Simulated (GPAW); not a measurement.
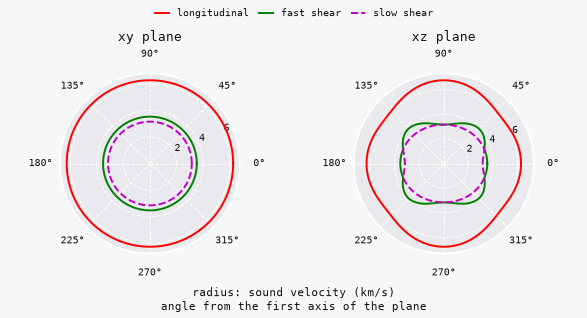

Plotted: sound velocities against the direction of travel in the xy and xz planes, from the elastic constants and the density for GaP, space group P6_3mc (No. 186).

The given structure:
```yaml
crystal:
  lattice:
    - [3.86378, 0.00000, 0.00000]
    - [-1.93189, 3.34613, 0.00000]
    - [0.00000, 0.00000, 6.36657]
  atoms:
    - { symbol: Ga, position: [0.33333, 0.66667, 0.00003] }
    - { symbol: Ga, position: [0.66667, 0.33333, 0.50003] }
    - { symbol: P, position: [0.33333, 0.66667, 0.37397] }
    - { symbol: P, position: [0.66667, 0.33333, 0.87397] }
```

Calculation (GPAW 26.7.0): PAW DFT in plane waves, on a grid or in atomic orbitals, no spin polarisation; elastic constants in Voigt order on the axes of the given cell. Level: PBEsol.

```json
{"setting": "k mesh", "value": "8×8×4"}
{"setting": "occupations", "value": "Fermi–Dirac"}
{"setting": "smearing width", "value": "0.05 eV"}
{"setting": "potentials", "value": "PAW data sets made by gpaw setup for the functional"}
{"setting": "wave cutoff", "value": "600 eV"}
{"setting": "read at", "value": "relaxed cell"}
{"setting": "program settings", "value": "basis pw, grid held yes"}
```

The cell shown is the relaxed one, at which the result was read.

> How fast does sound travel along the Cartesian axes?

Along x the longitudinal wave runs at 6.27 km/s and the transverse ones at 3.53 and 3.15 km/s; along y the longitudinal wave runs at 6.27 km/s and the transverse ones at 3.53 and 3.15 km/s; along z the longitudinal wave runs at 6.75 km/s and the transverse ones at 3.15 and 3.15 km/s; along x + y they run at 6.27, 3.53 and 3.15 km/s (density 4.06 g/cm³).

The PBEsol elastic-constant run behind this (4 atoms in its input) took 14 min of wall time on one thread of AMD EPYC 7R13 (Zen 3). The host was shared with other jobs.
